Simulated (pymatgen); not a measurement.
# Simulated X-ray powder pattern of PbF₂

PbF₂, orthorhombic, space group Pnma (No. 62), a = 6.427 Å, b = 3.891 Å and c = 7.636 Å. The X-ray powder pattern was calculated from the crystal structure from 5° to 55° for Cu Kα radiation (1.5418 Å) (kinematic theory, neutral, spherical atoms, B factors of 0.3 to 0.7 Å²). Lines under 0.5 % of the strongest are left out.

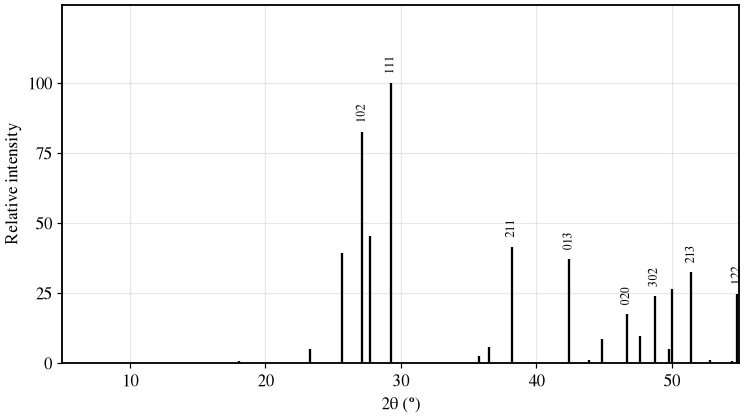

The highest line, (111), stands at 2θ = 29.27° (d = 3.051 Å). The next strongest, (102) at 27.17°, reaches 83 % of it. The first line, (101) at 18.04°, comes from the widest-spaced planes that reflect noticeably, 4.917 Å apart.

The nine strongest lines:

| 2θ (°) | d (Å) | hkl | planes | relative intensity |
| --- | --- | --- | --- | --- |
| 25.70 | 3.467 | 011 | 4 | 39 |
| 27.17 | 3.282 | 102 | 4 | 83 |
| 27.76 | 3.213 | 200 | 2 | 46 |
| 29.27 | 3.051 | 111 | 8 | 100 |
| 38.19 | 2.357 | 211 | 8 | 42 |
| 42.44 | 2.130 | 013 | 4 | 37 |
| 50.05 | 1.822 | 311 | 8 | 26 |
| 51.47 | 1.775 | 213 | 8 | 32 |
| 54.86 | 1.674 | 122 | 8 | 25 |

Cost of the run (pymatgen, X-ray powder pattern, PbF2): 1.5 s of wall time on 1 thread of Arm Neoverse V1, shared host.
